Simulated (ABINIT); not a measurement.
# TePb (Fm-3m): G0W0 in ABINIT against the k mesh

Aim: move the k mesh of a G0W0 run on TePb (Fm-3m) over a wide range.

Program: ABINIT 10.8.3. Level of theory: PBE and many-body steps on it, plane waves. Results are calculated unless marked as measured.

## Step 1: The structure

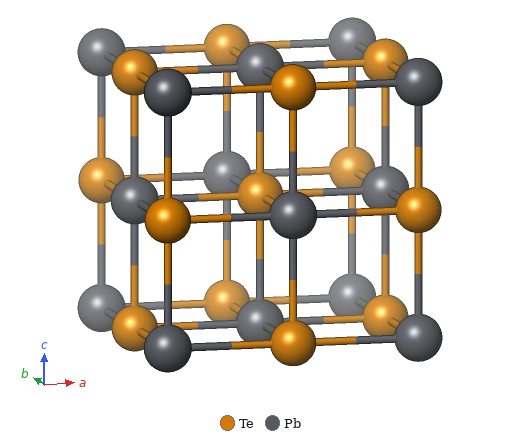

The cell as given, slightly off an axis (tellurium orange, lead dark grey). This picture shows the conventional cell, with its axes. Some periodic images of atoms are drawn too.

The cell and positions come from the Crystallography Open Database and are kept as given unless a step says otherwise. Spin-orbit coupling is left out unless a step names it.

## Step 2: Empty states on the mesh, 4×4×4 mesh, 456 bands

This step: ABINIT 10.8.3; DFT, PBE, plane waves, norm-conserving pseudopotentials.

The sums over transitions need many empty states on a uniform mesh; this step solves for them.

run.abi reads:

```
acell 3*1.0 Angstrom
rprim 
  -0.000000000000 3.231000000000 3.231000000000
  3.231000000000 0.000000000000 3.231000000000
  3.231000000000 3.231000000000 0.000000000000
ntypat 2
znucl 52 82
natom 2
typat 1 2
xred 
  0.500000000000 0.500000000000 0.500000000000
  0.000000000000 0.000000000000 0.000000000000
pp_dirpath "pseudos"
pseudos "Te.upf, Pb.upf"
ecut 34
ngkpt 4 4 4
nshiftk 1
shiftk 0 0 0
kptopt 1
chksymbreak 0
irdden 1
istwfk *1
nband 456
prtvol 0
optdriver 6
gwr_task "HDIAGO"
paral_kgb 0
occopt 1
indata_prefix "in"
outdata_prefix "out"
tmpdata_prefix "tmp"
```

Launch:

```console
> OMP_NUM_THREADS=1 mpirun -n 8 abinit run.abi > log
```

The log of the run:

```text
.Version 10.8.3 of ABINIT. v10.8.2 released Aug 2026.

 Symmetries : space group Fm -3 m (#225); Bravais cF (face-center cubic)
[... echo of the input left out ...]
== DATASET  1 ==================================================================
-   mpi_nproc: 8, omp_nthreads: 1 (-1 if OMP is not activated)

--- !DatasetInfo
iteration_state: {dtset: 1, }
dimensions: {natom: 2, nkpt: 8, mband: 456, nsppol: 1, nspinor: 1, nspden: 1, mpw: 4338, }
cutoff_energies: {ecut:  34.0, pawecutdg:  -1.0, }
[...]
Direct band gap semiconductor
 Fundamental gap:     0.736 (eV)
   VBM:     4.179 (eV) at k: [ 5.0000E-01,  0.0000E+00,  0.0000E+00]
   CBM:     4.915 (eV) at k: [ 5.0000E-01,  0.0000E+00,  0.0000E+00]
 Direct gap:         0.736 (eV) at k: [ 5.0000E-01,  0.0000E+00,  0.0000E+00]

== END DATASET(S) ==============================================================
================================================================================

 -outvars: echo values of variables after computation  --------
           etotal      0.0000000000E+00
            nband         456
             nkpt           8
          spgroup         225
 [... the other variables as echoed above ...]

 Calculation completed.
```

Elapsed: 64 s, on 8 MPI ranks of Intel Xeon Platinum 8488C (Sapphire Rapids), shared host; peak memory 8.6 GiB; 8.5 min of CPU time.

This step gave:

* gap: 0.7358 eV
* k of the valence top: 0.5, 0, 0
* k of the conduction bottom: 0.5, 0, 0
* least direct gap: 0.7358 eV
* k points computed: 8
* lowest point of the top converged band, above the valence top: 186.3268 eV

On this mesh the gap is 0.736 eV.

The density comes from a self-consistent run that is not shown.

## Step 3: Empty states on the mesh, 2×2×2 mesh, 132 bands

Changes to run.abi since step 2:

```diff
@@ -15,3 +15,3 @@
 ecut 34
-ngkpt 4 4 4
+ngkpt 2 2 2
 nshiftk 1
@@ -22,3 +22,3 @@
 istwfk *1
-nband 456
+nband 132
 prtvol 0
```

The log of the run:

```text
[banner, memory and clock lines left out]
.Version 10.8.3 of ABINIT. v10.8.2 released Aug 2026.

 Symmetries : space group Fm -3 m (#225); Bravais cF (face-center cubic)
[... echo of the input left out ...]
== DATASET  1 ==================================================================
-   mpi_nproc: 8, omp_nthreads: 1 (-1 if OMP is not activated)

--- !DatasetInfo
iteration_state: {dtset: 1, }
dimensions: {natom: 2, nkpt: 3, mband: 132, nsppol: 1, nspinor: 1, nspden: 1, mpw: 4338, }
cutoff_energies: {ecut:  34.0, pawecutdg:  -1.0, }
[...]
Integrated=    3.0000E+01

 === KS gaps after direct diagonalization ===
 Direct band gap semiconductor
 Fundamental gap:     0.736 (eV)
   VBM:     4.179 (eV) at k: [ 5.0000E-01,  0.0000E+00,  0.0000E+00]
   CBM:     4.915 (eV) at k: [ 5.0000E-01,  0.0000E+00,  0.0000E+00]
 Direct gap:         0.736 (eV) at k: [ 5.0000E-01,  0.0000E+00,  0.0000E+00]

== END DATASET(S) ==============================================================

 -outvars: echo values of variables after computation  --------
           etotal      0.0000000000E+00
            nband         132
             nkpt           3
          spgroup         225
 [... the other variables as echoed above ...]

 Calculation completed.
```

Wall time 24 s (8 MPI ranks); peak memory 6 GiB; 3.2 min of CPU time.

This step gave:

| Property | Result |
| --- | --- |
| gap | 0.7358 eV |
| k of the valence top | 0.5, 0, 0 |
| k of the conduction bottom | 0.5, 0, 0 |
| least direct gap | 0.7358 eV |
| k points computed | 3 |
| lowest point of the top converged band, above the valence top | 71.5581 eV |

On this mesh the gap is 0.736 eV.

## Step 4: Empty states on the mesh, 6×6×6 mesh, 132 bands

Changes to run.abi since step 3:

```diff
@@ -15,3 +15,3 @@
 ecut 34
-ngkpt 2 2 2
+ngkpt 6 6 6
 nshiftk 1
```

The log of the run:

```text
[banner, memory and clock lines left out]
.Version 10.8.3 of ABINIT. v10.8.2 released Aug 2026.

 Symmetries : space group Fm -3 m (#225); Bravais cF (face-center cubic)
[... echo of the input left out ...]
== DATASET  1 ==================================================================
-   mpi_nproc: 8, omp_nthreads: 1 (-1 if OMP is not activated)

--- !DatasetInfo
iteration_state: {dtset: 1, }
dimensions: {natom: 2, nkpt: 16, mband: 132, nsppol: 1, nspinor: 1, nspden: 1, mpw: 4338, }
cutoff_energies: {ecut:  34.0, pawecutdg:  -1.0, }
[...]
Integrated=    3.0000E+01

 === KS gaps after direct diagonalization ===
 Direct band gap semiconductor
 Fundamental gap:     0.736 (eV)
   VBM:     4.179 (eV) at k: [ 5.0000E-01,  0.0000E+00,  0.0000E+00]
   CBM:     4.915 (eV) at k: [ 5.0000E-01,  0.0000E+00,  0.0000E+00]
 Direct gap:         0.736 (eV) at k: [ 5.0000E-01,  0.0000E+00,  0.0000E+00]

== END DATASET(S) ==============================================================

 -outvars: echo values of variables after computation  --------
           etotal      0.0000000000E+00
            nband         132
             nkpt          16
          spgroup         225
 [... the other variables as echoed above ...]

 Calculation completed.
```

It took 92 s on 8 MPI ranks; peak memory 8.5 GiB.

Numbers from this step:

```yaml
gap: 0.7358 eV
k_of_the_valence_top: 0.5, 0, 0
k_of_the_conduction_bottom: 0.5, 0, 0
least_direct_gap: 0.7358 eV
k_points_computed: 16
lowest_point_of_the_top_converged_band_above_the_valence_top: 71.3560 eV
```

On this mesh the gap is 0.736 eV.

## Step 5: Empty states on the mesh, 8×8×8 mesh, 132 bands

Changes to run.abi since step 4:

```diff
@@ -15,3 +15,3 @@
 ecut 34
-ngkpt 6 6 6
+ngkpt 8 8 8
 nshiftk 1
```

The log of the run:

```text
[banner, memory and clock lines left out]
.Version 10.8.3 of ABINIT. v10.8.2 released Aug 2026.

 Symmetries : space group Fm -3 m (#225); Bravais cF (face-center cubic)
[... echo of the input left out ...]
== DATASET  1 ==================================================================
-   mpi_nproc: 8, omp_nthreads: 1 (-1 if OMP is not activated)

--- !DatasetInfo
iteration_state: {dtset: 1, }
dimensions: {natom: 2, nkpt: 29, mband: 132, nsppol: 1, nspinor: 1, nspden: 1, mpw: 4338, }
cutoff_energies: {ecut:  34.0, pawecutdg:  -1.0, }
[...]
Integrated=    3.0000E+01

 === KS gaps after direct diagonalization ===
 Direct band gap semiconductor
 Fundamental gap:     0.736 (eV)
   VBM:     4.179 (eV) at k: [ 5.0000E-01,  0.0000E+00,  0.0000E+00]
   CBM:     4.915 (eV) at k: [ 5.0000E-01,  0.0000E+00,  0.0000E+00]
 Direct gap:         0.736 (eV) at k: [ 5.0000E-01,  0.0000E+00,  0.0000E+00]

== END DATASET(S) ==============================================================

 -outvars: echo values of variables after computation  --------
           etotal      0.0000000000E+00
            nband         132
             nkpt          29
          spgroup         225
 [... the other variables as echoed above ...]

 Calculation completed.
```

Run time: 3.3 min. Hardware: 8 MPI ranks; peak memory 8.5 GiB.

Numbers from this step:

```
gap                                                           : 0.7358 eV
k of the valence top                                          : 0.5, 0, 0
k of the conduction bottom                                    : 0.5, 0, 0
least direct gap                                              : 0.7358 eV
k points computed                                             : 29
lowest point of the top converged band, above the valence top : 71.1638 eV
```

On this mesh the gap is 0.736 eV.

## Step 6: Screening, 2×2×2 mesh, 124 bands, screening to 163.3 eV

The RPA dielectric matrix is built and inverted for each q.

This step: RPA screening on PBE, plane waves, norm-conserving pseudopotentials.

Changes to run.abi since step 5:

```diff
@@ -15,3 +15,3 @@
 ecut 34
-ngkpt 8 8 8
+ngkpt 2 2 2
 nshiftk 1
@@ -20,10 +20,11 @@
 chksymbreak 0
-irdden 1
 istwfk *1
-nband 132
-prtvol 0
-optdriver 6
-gwr_task "HDIAGO"
-paral_kgb 0
 occopt 1
+irdwfk 1
+optdriver 3
+nband 124
+ecuteps 6
+inclvkb 2
+awtr 1
+symchi 1
 indata_prefix "in"
```

The log of the run:

```text
.Version 10.8.3 of ABINIT. v10.8.2 released Aug 2026.

 Symmetries : space group Fm -3 m (#225); Bravais cF (face-center cubic)
[... echo of the input left out ...]
== DATASET  1 ==================================================================
-   mpi_nproc: 8, omp_nthreads: 1 (-1 if OMP is not activated)

--- !DatasetInfo
iteration_state: {dtset: 1, }
dimensions: {natom: 2, nkpt: 3, mband: 124, nsppol: 1, nspinor: 1, nspden: 1, mpw: 4338, }
cutoff_energies: {ecut:  34.0, pawecutdg:  -1.0, }
electrons: {nelect:   3.00000000E+01, charge:   0.00000000E+00, occopt:   1.00000000E+00, tsmear:   1.00000000E-02, }

 SCREENING: Calculation of the susceptibility and dielectric matrices

 Based on a program developped by R.W. Godby, V. Olevano, G. Onida, and L. Reining.
 Incorporated in ABINIT by V. Olevano, G.-M. Rignanese, and M. Torrent.
.Using double precision arithmetic ; gwpc =  8

[... cell and pseudopotentials left out ...]
--------------------------------------------------------------------------------

 ==== K-mesh for the wavefunctions ====
 Number of points in the irreducible wedge :     3
[... list of points left out ...]
 Together with 48 symmetry operations and time-reversal symmetry
 yields     8 points in the full Brillouin Zone.

 ==== Q-mesh for the screening function ====
 Number of points in the irreducible wedge :     3
[... list of points left out ...]
 Together with 48 symmetry operations and time-reversal symmetry
 yields     8 points in the full Brillouin Zone.

 setmesh: FFT mesh size selected  =    36x   36x   36
          total number of points  =        46656

 vcoul_init : cutoff-mode = AUXILIARY_FUNCTION
 q-points for optical limit:   1
     1)      0.000010    0.000020    0.000030

- screening: taking advantage of time-reversal symmetry
- Maximum band index for partially occupied states nbvw = 15
- Remaining bands to be divided among processors   nbcw = 109
- Number of bands treated by each node ~13

 Number of electrons calculated from density =   30.0000; Expected =   30.0000
 average of density, n =  0.065900
 r_s =    1.5358
 omega_plasma =   24.7627 [eV]

 calculating chi0 at frequencies [eV] :
  1    0.000000E+00    0.000000E+00
  2    0.000000E+00    2.476267E+01

--------------------------------------------------------------------------------
  q-point number  1        q = ( 0.000000, 0.000000, 0.000000) [r.l.u.]
--------------------------------------------------------------------------------
[... chi0 elements left out ...]
 For q-point:  0.000010 0.000020 0.000030
  dielectric constant = 189.2974
  dielectric constant without local fields = 221.4205

  Average fulfillment of the sum rule on Im[epsilon] for q-point    1 :     86.16  [%]
[... wings left out ...]
  q-point number  2        q = ( 0.500000, 0.000000, 0.000000) [r.l.u.]
--------------------------------------------------------------------------------
[... chi0 elements left out ...]
  Average fulfillment of the sum rule on Im[epsilon] for q-point    2 :    101.35  [%]

 [... 1 further q-points ...]
```

It took 5.6 s on 8 MPI ranks; peak memory 1 GiB.

Numbers from this step:

```
ε∞ with local fields, on this mesh, along the program's q direction : 189.3
the same without local fields                                       : 221.4
plasma frequency                                                    : 24.76 eV
plane waves in the screening matrix                                 : 331
```

Local fields lower ε∞ by 15 %. The value itself is an artefact of the mesh, where one narrow direct gap carries too much weight.

## Step 7: 2×2×2

This step: G0W0 on PBE, plane waves, norm-conserving pseudopotentials.

Changes to run.abi since step 6:

```diff
@@ -23,8 +23,17 @@
 irdwfk 1
-optdriver 3
+optdriver 4
 nband 124
+gwcalctyp 0
+ecutsigx 34
+symsigma 1
+nkptgw 2
+kptgw 
+  0.5000000000 0.0000000000 0.0000000000
+  0.0000000000 0.0000000000 0.0000000000
+bdgw 
+  13 18
+  13 18
 ecuteps 6
-inclvkb 2
-awtr 1
-symchi 1
+irdscr 1
+ppmodel 1
 indata_prefix "in"
```

The log of the run:

```text
.Version 10.8.3 of ABINIT. v10.8.2 released Aug 2026.

 Symmetries : space group Fm -3 m (#225); Bravais cF (face-center cubic)
[... echo of the input left out ...]
== DATASET  1 ==================================================================
-   mpi_nproc: 8, omp_nthreads: 1 (-1 if OMP is not activated)

--- !DatasetInfo
iteration_state: {dtset: 1, }
dimensions: {natom: 2, nkpt: 3, mband: 124, nsppol: 1, nspinor: 1, nspden: 1, mpw: 4338, }
cutoff_energies: {ecut:  34.0, pawecutdg:  -1.0, }
electrons: {nelect:   3.00000000E+01, charge:   0.00000000E+00, occopt:   1.00000000E+00, tsmear:   1.00000000E-02, }

 SIGMA: Calculation of the GW corrections

 Based on a program developped by R.W. Godby, V. Olevano, G. Onida, and L. Reining.
 Incorporated in ABINIT by V. Olevano, G.-M. Rignanese, and M. Torrent.
.Using double precision arithmetic ; gwpc =  8

[... cell and pseudopotentials left out ...]
--------------------------------------------------------------------------------

 ==== K-mesh for the wavefunctions ====
 Number of points in the irreducible wedge :     3
[... list of points left out ...]
 Together with 48 symmetry operations and time-reversal symmetry
 yields     8 points in the full Brillouin Zone.

 ==== Q-mesh for screening function ====
 Number of points in the irreducible wedge :     3
[... list of points left out ...]
 Together with 48 symmetry operations and time-reversal symmetry
 yields     8 points in the full Brillouin Zone.

 vcoul_init : cutoff-mode = AUXILIARY_FUNCTION
 q-points for optical limit:   1
     1)      0.000010    0.000020    0.000030
 setmesh: FFT mesh size selected  =    45x   45x   45
          total number of points  =        91125

 Number of electrons calculated from density =   30.0000; Expected =   30.0000
 average of density, n =  0.065900
 r_s =    1.5358
 omega_plasma =   24.7627 [eV]

 === KS Band Gaps ===
  >>>> For spin  1
   Minimum direct gap =   0.7358 [eV], located at k-point      :   0.5000  0.0000  0.0000
   Fundamental gap    =   0.7358 [eV], Top of valence bands at :   0.5000  0.0000  0.0000
                                       Bottom of conduction at :   0.5000  0.0000  0.0000
 SIGMA fundamental parameters:
 PLASMON POLE MODEL  1
 number of plane-waves for SigmaX                 4285
 number of plane-waves for SigmaC and W            331
 number of plane-waves for wavefunctions          4285
 number of bands                                   124
 number of independent spin polarizations            1
 number of spinorial components                      1
 number of k-points in IBZ                           3
 number of q-points in IBZ                           3
 number of symmetry operations                      48
 number of k-points in BZ                            8
 number of q-points in BZ                            8
 number of frequencies for dSigma/dE                 9
 frequency step for dSigma/dE [eV]                0.25
 number of omega for Sigma on real axis              0
 max omega for Sigma on real axis  [eV]           0.00
 zcut for avoiding poles [eV]                     0.10

 EPSILON^-1 parameters (SCR file):
 dimension of the eps^-1 matrix on file            331
 dimension of the eps^-1 matrix used               331
 number of plane-waves for wavefunctions          4285
 number of bands                                   124
 number of q-points in IBZ                           3
 number of frequencies                               2
 number of real frequencies                          1
 number of imag frequencies                          1

 matrix elements of self-energy operator (all in [eV])

 Perturbative Calculation

--- !SelfEnergy_ee
iteration_state: {dtset: 1, }
kpoint     : [   0.500,    0.000,    0.000, ]
spin       : 1
KS_gap     :    0.736
QP_gap     :    1.256
Delta_QP_KS:    0.521
data: !SigmaeeData |
     Band     E0 <VxcDFT>   SigX SigC(E0)      Z dSigC/dE  Sig(E)    E-E0       E
       13   3.289 -11.940 -14.711   2.007   0.812  -0.232 -12.560  -0.620   2.669
       14   3.289 -11.940 -14.711   2.007   0.812  -0.232 -12.560  -0.620   2.669
       15   4.179 -12.222 -14.168   1.258   0.818  -0.222 -12.785  -0.563   3.616
       16   4.915  -9.596  -6.132  -3.514   0.828  -0.208  -9.638  -0.042   4.873
       17   5.451  -9.863  -6.528  -3.321   0.825  -0.212  -9.851   0.012   5.462
       18   5.451  -9.863  -6.528  -3.321   0.825  -0.212  -9.851   0.012   5.462

--- !SelfEnergy_ee
iteration_state: {dtset: 1, }
kpoint     : [   0.000,    0.000,    0.000, ]
spin       : 1
KS_gap     :    5.441
QP_gap     :    5.923
Delta_QP_KS:    0.482
data: !SigmaeeData |
     Band     E0 <VxcDFT>   SigX SigC(E0)      Z dSigC/dE  Sig(E)    E-E0       E
[...]
16   8.279 -10.669  -6.948  -3.958   0.810  -0.235 -10.861  -0.192   8.088
       17   8.279 -10.669  -6.948  -3.958   0.810  -0.235 -10.861  -0.192   8.088
       18   8.279 -10.669  -6.948  -3.958   0.810  -0.235 -10.861  -0.192   8.088

== END DATASET(S) ==============================================================
================================================================================

 -outvars: echo values of variables after computation  --------
           etotal      0.0000000000E+00
            nband         124
             nkpt           3
          spgroup         225
 [... the other variables as echoed above ...]

 Calculation completed.
```

It took 6.5 s on 8 MPI ranks; peak memory 1.4 GiB.

Numbers from this step:

- G0W0 gap on the points computed: 1.257 eV
- starting gap on the mesh: 0.7358 eV
- k of the valence top: 0.5, 0, 0
- k of the conduction bottom: 0.5, 0, 0
- Z at the valence top: 0.818
- Z at the conduction bottom: 0.828
- least direct G0W0 gap on the computed points: 1.257 eV

(Part 1 of 2 ends here.)

[Paths, hosts, dates, memory and timing lines, banners, echoed tables and standing remarks are left out of the program output.]

[Logs are printed without paths, hosts, clocks, repeated set-up lines and the standing remarks that a program may print on its own settings, such as how far it seeks lower states.]

[Runs of the session that timed out or met a known fault of the program may be left out.]

[Hosts, paths, dates, database ids (printed as entryN), source tags and the programs' standing remarks are cut or masked in the printed files.]

[G0W0 gaps are taken among the corrected bands and points alone; a level outside them can change the order at an edge.]

[Where the unnamed code stands beside ABINIT at settings called matched, ABINIT's density can come from a denser mesh and the files from another edition; pairs whose starting gaps differed by over 0.03 eV were left out, so agreement reads better than it is.]
